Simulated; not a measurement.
# SrTl2: geometry relaxation (part 1 of 2)

- system: SrTl2 (6 atoms in the cell)
- method: DFT PBEsol, scalar-relativistic, plane waves, PAW, no spin polarisation

The structure derives from an entry of the Crystallography Open Database. It belongs to a series of runs on one base structure; here: uniaxial strain along a, b, c and atoms relaxed: -2.0 %.

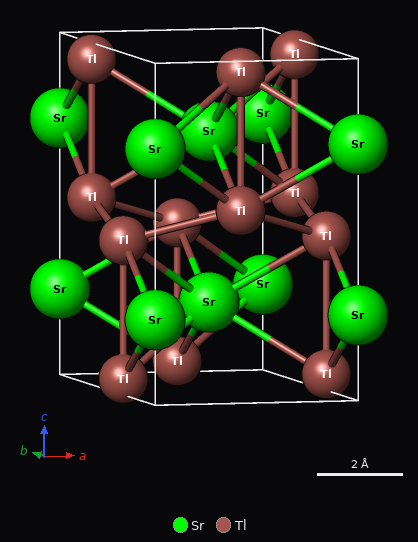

**Figure 1.** The starting structure (ball-and-stick view of the cell 2 times as large as that of the calculation, set on its symmetry axes, seen at an oblique angle). An atom can appear more than once, as a periodic image.

### Input file
```yaml
crystal:
  lattice:
    - [4.9958977405, 0.0, 0.0]
    - [-2.4979488703, 4.4369461528, 0.0]
    - [0.0, 0.0, 8.1640059738]
  atoms:
    - { symbol: Sr, position: [0.0, 0.0, 0.25] }
    - { symbol: Sr, position: [0.0, 0.0, 0.75] }
    - { symbol: Tl, position: [0.3333333333, 0.6666666667, 0.4522963778] }
    - { symbol: Tl, position: [0.6666666667, 0.3333333333, 0.9522963778] }
    - { symbol: Tl, position: [0.3333333333, 0.6666666667, 0.0477036222] }
    - { symbol: Tl, position: [0.6666666667, 0.3333333333, 0.5477036222] }
basis:
  ecutwfc: 420
kpoints:
  mp_grid: { grid: [12, 12, 6] }
hamiltonian:
  xc: pbesol
scf:
  occupations: { method: gaussian, width: 0.1 }
output:
  forces: true
  stress: true
  eigenvalues: true
  write_density: true
  write_potential: true
  elf: true
  volumetric_format: npy
relax:
  adjacent_minimum: "off"
  f_tol: 0.008
  max_steps: 40
  cell: { stress_tol: 0.015, fix: [a, angles] }
```

Launch command:
```bash
dft run input.yaml --threads 1 --pin off --max-ram 2560MiB --backend cpu --events-out ev --progress --plain --runs-dir out
```

### What the program printed
```
Warning: crystal.symmetry: narrowed to the stabiliser of the fixed cell quantities (relax.cell.fix) — unitary ops 8 → 4. The narrowing is safe, since a smaller group never makes results wrong: the run goes on under it, on as many k-points as the starting group would need, or more. Excluded: 4 operations that would move a fixed cell quantity at a test strain (relax.cell.fix fixes a, alpha, beta, gamma). The cell can leave their symmetry as it relaxes.
Engine: dft, aarch64-unknown-linux-gnu
Pseudopotentials: kind: paw
Pseudopotential: Sr, paw, valence charge 10, recommended cutoff 420 eV (normal), Sr.paw
Pseudopotential: Tl, paw, valence charge 13, recommended cutoff 420 eV (normal), Tl.paw
Functional definition: PBEsol
  exchange = pbesol_x
  correlation = pbesol_c
Crystal: 6 atoms, lattice volume = 180.968 Å³
Basis set: ecut = 420 eV, 3549 PW (Γ), exchange–correlation on 72×72×120 points (8 copies of the dense FFT grid, shifted against one another)
Bands: 44, of which v1, the nominal top of the filled ones, is band 36 counted from 1 (35 counted from 0)
Symmetry: 4 space group operations
k-points: 296 of 864
Non-local potential: Sr, projectors of the file, l = 0: 3, l = 1: 2, l = 2: 2
Non-local potential: Tl, projectors of the file, l = 0: 2, l = 1: 2, l = 2: 2, l = 3: 1
PAW form: soft (Blöchl's): semilocal exchange-correlation on the pseudo side does not see the compensation charge
PAW frozen core: Sr, regenerated for the run's functional, and the local potential with it (the file was generated under x = pbe(κ = 0.804, μ = 0.2195149727645171), c = pbe(β = 0.06672455060314922))
PAW frozen core: Tl, regenerated for the run's functional, and the local potential with it (the file was generated under x = pbe(κ = 0.804, μ = 0.2195149727645171), c = pbe(β = 0.06672455060314922))
PAW one-centre angular grid: Sr, 110 points (default); XC on 64 Gauss nodes
PAW one-centre angular grid: Tl, 590 points (default); XC on 64 Gauss nodes
Initial density: superposition of atomic densities (neutral atoms: chi_scale 0, normalization atom), corrected by the library's trained network
Initial wavefunctions: pseudopotential atomic-orbital guess
Functional: x = pbesol(κ = 0.804, μ = 0.12345679012345678), c = pbesol(β = 0.046)
SCF iter   1: F=—  HF=-52169.548005 eV  |F-HF|=—  |Δ(HF+E_count)|=         —  Δρ=2.14e-3  dr2=7.98e-3  ethr=1.77e-3  ⟨swp⟩=10.5  Hψ=70477  notcnv=0
preconditioner: auto → Kerker (q_TF=auto, 2.340 Å⁻¹)  [metal: Δε(μ)=0.010 eV  Ē_g=13.050 eV  σ=0.100 eV  W_gap=0.06  n_scr=36 (ndim 8)  ℏωp=22.8 eV  f_vac=0.000  D(μ)=1.20/eV (n_scr^D=2)]
SCF iter   2: F=—  HF=-52169.547401 eV  |F-HF|=—  |Δ(HF+E_count)|=   6.04e-4  Δρ=1.07e-3  dr2=2.62e-3  ethr=1.11e-5  ⟨swp⟩=2.1  Hψ=25337  notcnv=0  defer=5
SCF iter   3: F=—  HF=-52169.546873 eV  |F-HF|=—  |Δ(HF+E_count)|=   5.28e-4  Δρ=2.94e-4  dr2=2.24e-4  ethr=3.64e-6  ⟨swp⟩=2.0  Hψ=20046  notcnv=0  defer=5
SCF iter   4: F=—  HF=-52169.546861 eV  |F-HF|=—  |Δ(HF+E_count)|=   1.16e-5  Δρ=8.74e-5  dr2=3.42e-5  ethr=3.11e-7  ⟨swp⟩=2.6  Hψ=23691  notcnv=0  defer=5
SCF iter   5: F=—  HF=-52169.546756 eV  |F-HF|=—  |Δ(HF+E_count)|=   1.05e-4  Δρ=3.83e-5  dr2=5.91e-6  ethr=4.75e-8  ⟨swp⟩=2.2  Hψ=16096  notcnv=0  defer=5
SCF iter   6: F=—  HF=-52169.546755 eV  |F-HF|=—  |Δ(HF+E_count)|=   1.02e-6  Δρ=1.14e-5  dr2=5.48e-7  ethr=8.21e-9  ⟨swp⟩=2.0  Hψ=14805  notcnv=0  defer=5
SCF iter   7: F=-52169.546755 eV  HF=-52169.546755 eV  |F-HF|=5.75e-9  |Δ(HF+E_count)|=   1.28e-7  Δρ=2.35e-6  dr2=1.37e-8  ethr=1.39e-10  ⟨swp⟩=15.9  Hψ=108636  notcnv=0
SCF 1 converged in 7 iterations: F = -52169.546755 eV  dr2 = 1.37e-8
  greatest PAW one-centre occupation: 0.987 electrons in one spin orbital (limit 2), on the Sr atom at site 1 (counted from 0), in its partial waves of l = 0
relax step   1: F+E_penalty+E_count = -52169.54675532 eV  Δ(F+E_penalty+E_count) = +0.000e0 eV  max|allowed force component| = 8.205e-2 eV/Å  Δτ_max = 0.0000 Å  P = +0.488 GPa  Ω = 180.968 Å³  fix = [a, alpha, beta, gamma]  reactions: a +1.383 GPa; gamma -0.030 GPa/rad  (7 SCF iters, dr2 threshold 1.00e-7 eV, accepted)
Crystal: 6 atoms, lattice volume = 181.267 Å³
Basis set: ecut = 420 eV, 3553 PW (Γ), exchange–correlation on 72×72×120 points (8 copies of the dense FFT grid, shifted against one another)
Initial density: handed on by an earlier stage of this run
Initial wavefunctions: those handed on with the density
iter 1 solved again at ethr=2.09e-6 eV; its pass at ethr=3.10e-3 eV (dr2=1.51e-3 eV) is discarded
SCF iter   1: F=—  HF=-52169.551060 eV  |F-HF|=—  |Δ(HF+E_count)|=         —  Δρ=8.47e-4  dr2=2.00e-3  ethr=2.09e-6  ⟨swp⟩=3.5  Hψ=67159  notcnv=0
preconditioner: auto → Kerker (q_TF=auto, 2.339 Å⁻¹)  [metal: Δε(μ)=0.007 eV  Ē_g=13.078 eV  σ=0.100 eV  W_gap=0.04  n_scr=36 (ndim 8)  ℏωp=22.7 eV  f_vac=0.000  D(μ)=1.21/eV (n_scr^D=2)]
SCF iter   2: F=—  HF=-52169.550669 eV  |F-HF|=—  |Δ(HF+E_count)|=   3.91e-4  Δρ=5.03e-4  dr2=7.85e-4  ethr=2.09e-6  ⟨swp⟩=1.1  Hψ=13529  notcnv=0
SCF iter   3: F=—  HF=-52169.550382 eV  |F-HF|=—  |Δ(HF+E_count)|=   2.87e-4  Δρ=9.41e-5  dr2=3.42e-5  ethr=1.09e-6  ⟨swp⟩=2.0  Hψ=23090  notcnv=0
SCF iter   4: F=—  HF=-52169.550282 eV  |F-HF|=—  |Δ(HF+E_count)|=   1.00e-4  Δρ=3.49e-5  dr2=2.64e-6  ethr=4.75e-8  ⟨swp⟩=2.0  Hψ=23021  notcnv=0
SCF iter   5: F=-52169.550283 eV  HF=-52169.550282 eV  |F-HF|=4.89e-8  |Δ(HF+E_count)|=   5.88e-7  Δρ=7.87e-6  dr2=1.42e-7  ethr=5.84e-10  ⟨swp⟩=12.8  Hψ=112949  notcnv=0
SCF 2 converged in 5 iterations: F = -52169.550283 eV  dr2 = 1.42e-7
relax step   2: F+E_penalty+E_count = -52169.55028255 eV  Δ(F+E_penalty+E_count) = -3.527e-3 eV  max|allowed force component| = 1.894e-2 eV/Å  Δτ_max = 0.0297 Å  P = +0.409 GPa  Ω = 181.267 Å³  energy of the carried Pulay correction = -5.592e-5 eV  fix = [a, alpha, beta, gamma]  reactions: a +1.143 GPa; gamma -0.067 GPa/rad  (5 SCF iters, dr2 threshold 4.21e-7 eV, accepted)
Crystal: 6 atoms, lattice volume = 181.581 Å³
iter 1 solved again at ethr=4.80e-7 eV; its pass at ethr=3.10e-3 eV (dr2=3.46e-4 eV) is discarded
SCF iter   1: F=—  HF=-52169.550851 eV  |F-HF|=—  |Δ(HF+E_count)|=         —  Δρ=3.62e-4  dr2=3.04e-4  ethr=4.80e-7  ⟨swp⟩=3.7  Hψ=73882  notcnv=0
preconditioner: auto → Kerker (q_TF=auto, 2.338 Å⁻¹)  [metal: Δε(μ)=0.010 eV  Ē_g=13.071 eV  σ=0.100 eV  W_gap=0.06  n_scr=36 (ndim 8)  ℏωp=22.7 eV  f_vac=0.000  D(μ)=1.22/eV (n_scr^D=2)]
SCF iter   2: F=—  HF=-52169.550793 eV  |F-HF|=—  |Δ(HF+E_count)|=   5.71e-5  Δρ=2.16e-4  dr2=1.24e-4  ethr=4.23e-7  ⟨swp⟩=1.0  Hψ=13024  notcnv=0
SCF iter   3: F=—  HF=-52169.550760 eV  |F-HF|=—  |Δ(HF+E_count)|=   3.33e-5  Δρ=3.96e-5  dr2=4.30e-6  ethr=1.72e-7  ⟨swp⟩=2.0  Hψ=23093  notcnv=0
SCF iter   4: F=—  HF=-52169.550658 eV  |F-HF|=—  |Δ(HF+E_count)|=   1.02e-4  Δρ=1.32e-5  dr2=6.64e-7  ethr=5.97e-9  ⟨swp⟩=2.5  Hψ=18637  notcnv=0
SCF iter   5: F=—  HF=-52169.550658 eV  |F-HF|=—  |Δ(HF+E_count)|=   4.67e-8  Δρ=4.08e-6  dr2=4.58e-8  ethr=9.22e-10  ⟨swp⟩=2.0  Hψ=22659  notcnv=0
SCF iter   6: F=-52169.550658 eV  HF=-52169.550658 eV  |F-HF|=2.47e-10  |Δ(HF+E_count)|=   1.29e-8  Δρ=1.14e-6  dr2=4.21e-9  ethr=3.56e-11  ⟨swp⟩=10.4  Hψ=96203  notcnv=0
SCF 3 converged in 6 iterations: F = -52169.550658 eV  dr2 = 4.21e-9
relax step   3: F+E_penalty+E_count = -52169.55065776 eV  Δ(F+E_penalty+E_count) = -3.752e-4 eV  max|allowed force component| = 4.272e-3 eV/Å  Δτ_max = 0.0119 Å  P = +0.330 GPa  Ω = 181.581 Å³  energy of the carried Pulay correction = -1.147e-4 eV  fix = [a, alpha, beta, gamma]  reactions: a +1.004 GPa; gamma -0.060 GPa/rad  (6 SCF iters, dr2 threshold 2.56e-8 eV, accepted)
Initial wavefunctions: pseudopotential atomic-orbital guess (no wavefunctions were taken with the density)
iter 1 solved again at ethr=4.06e-7 eV; its pass at ethr=3.10e-3 eV (dr2=2.92e-4 eV) is discarded
SCF iter   1: F=—  HF=-52169.550879 eV  |F-HF|=—  |Δ(HF+E_count)|=         —  Δρ=8.19e-6  dr2=2.04e-8  ethr=4.06e-7  ⟨swp⟩=3.8  Hψ=107477  notcnv=0
eigensolver tolerance schedule: the retry pair's looser diagonalisation over-reported the residual by 14301.70 of it (diagonalisation noise at an unbounded share of the residual, at the tolerance the schedule requests for it); recorded, not acted on — ethr = c·dr2/N_el stays at c = 1.0e-1
preconditioner: auto → Kerker (q_TF=auto, 2.338 Å⁻¹)  [metal: Δε(μ)=0.011 eV  Ē_g=13.069 eV  σ=0.100 eV  W_gap=0.06  n_scr=36 (ndim 8)  ℏωp=22.7 eV  f_vac=0.000  D(μ)=1.23/eV (n_scr^D=2)]
SCF iter   2: F=—  HF=-52169.550780 eV  |F-HF|=—  |Δ(HF+E_count)|=   9.90e-5  Δρ=4.31e-6  dr2=5.76e-9  ethr=2.84e-11  ⟨swp⟩=3.9  Hψ=36717  notcnv=0
SCF iter   3: F=—  HF=-52169.550780 eV  |F-HF|=—  |Δ(HF+E_count)|=   1.60e-8  Δρ=6.22e-7  dr2=5.80e-10  ethr=8.00e-12  ⟨swp⟩=2.0  Hψ=20356  notcnv=0
SCF iter   4: F=—  HF=-52169.550780 eV  |F-HF|=—  |Δ(HF+E_count)|=  2.84e-10  Δρ=2.04e-7  dr2=1.59e-10  ethr=1.00e-12  ⟨swp⟩=1.0  Hψ=13033  notcnv=0
SCF iter   5: F=—  HF=-52169.550780 eV  |F-HF|=—  |Δ(HF+E_count)|=  7.28e-12  Δρ=6.25e-8  dr2=1.49e-11  ethr=1.00e-12  ⟨swp⟩=1.0  Hψ=13024  notcnv=0
SCF iter   6: F=-52169.550780 eV  HF=-52169.550780 eV  |F-HF|=7.28e-12  |Δ(HF+E_count)|=  2.18e-11  Δρ=1.48e-8  dr2=5.46e-13  ethr=1.00e-12  ⟨swp⟩=7.9  Hψ=66299  notcnv=0
SCF 4 converged in 6 iterations: F = -52169.550780 eV  dr2 = 5.46e-13
relax step   4: F+E_penalty+E_count = -52169.55077958 eV  Δ(F+E_penalty+E_count) = -1.218e-4 eV  max|allowed force component| = 4.270e-3 eV/Å  Δτ_max = 0.0000 Å  P = +0.330 GPa  Ω = 181.581 Å³  fix = [a, alpha, beta, gamma]  reactions: a +1.004 GPa; gamma -0.060 GPa/rad  stress off target by 1.21e-2 GPa on what of the cell is left free  SCF on the basis re-selected at this cell (its energy is not comparable with the rows above)  (6 SCF iters)
```

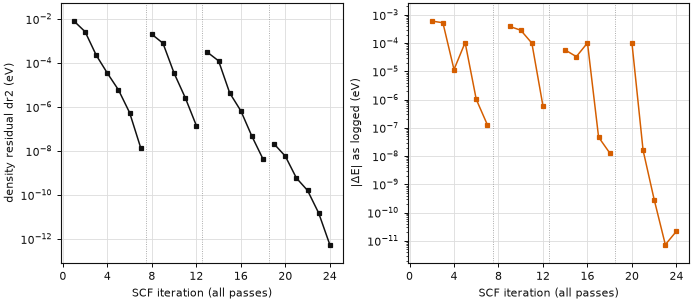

**Figure 2.** Convergence of the self-consistent field: density residual dr2 and size of the energy change against the SCF iteration. The dotted lines part the SCF passes of the relaxation: geometry steps, rejected trials and re-solves on a re-selected basis. The passes take 7, 5, 6 and 6 iterations.

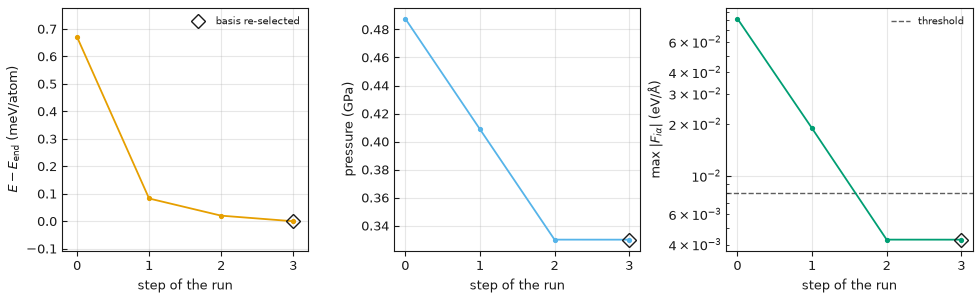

**Figure 3.** Progress of the relaxation, step by step (the first geometry is step 0 here and step 1 in the log).

Timing: the PBEsol cell relaxation behind this (6 atoms in its input) needed 7.4 min of wall time on one thread of Arm Neoverse V2, with a peak memory of 1.6 GiB. The host was shared with other jobs. The program was a development build.
